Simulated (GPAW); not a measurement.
# Band structure of SrGaSiH

SrGaSiH (space group P3m1, No. 156), with a = 4.188 Å and c = 5.003 Å. The bands below were calculated in GPAW with the LDA functional (a plane-wave cutoff of 600 eV). Dots are the computed points. Zero is the top of the valence band.

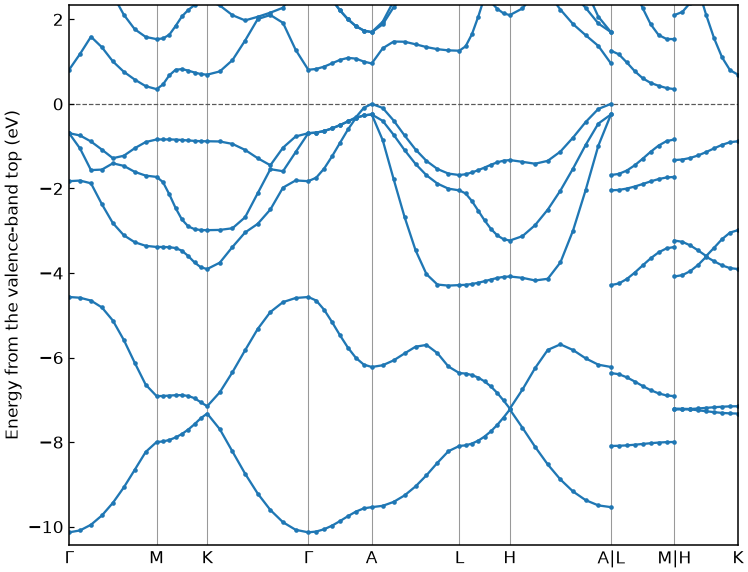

Along this path the valence-band top lies at A and the conduction-band bottom at M. That makes an indirect gap of 0.35 eV. Vertical transitions start at 0.96 eV, at A. The top valence bands (3 of them) reach down to −4.3 eV. A gap of 0.3 eV parts them from the next set. Gaps from LDA tend to fall short of measured ones, often by a third or more.

```
point  highest filled (eV)  lowest empty (eV)  difference (eV)
    Γ                −0.69               0.81             1.50
    M                −0.84               0.35             1.19
    K                −0.88               0.69             1.57
    A                 0.00               0.96             0.96
    L                −1.68               1.26             2.94
    H                −1.33               2.10             3.43
```

Measured cost of this study's runs, whether or not they are used above (GPAW, LDA, SrGaSiH, 4 atoms, cutoff 600 eV), all on 4 MPI ranks of Arm Neoverse V1, shared host:

| run | k-mesh | wall time |
| --- | --- | --- |
| SCF | 6×6×6 | 11 s |
| bands | – | 16 s |

Each time is that of one step. Some steps read the files of earlier runs, which need not all be listed here.
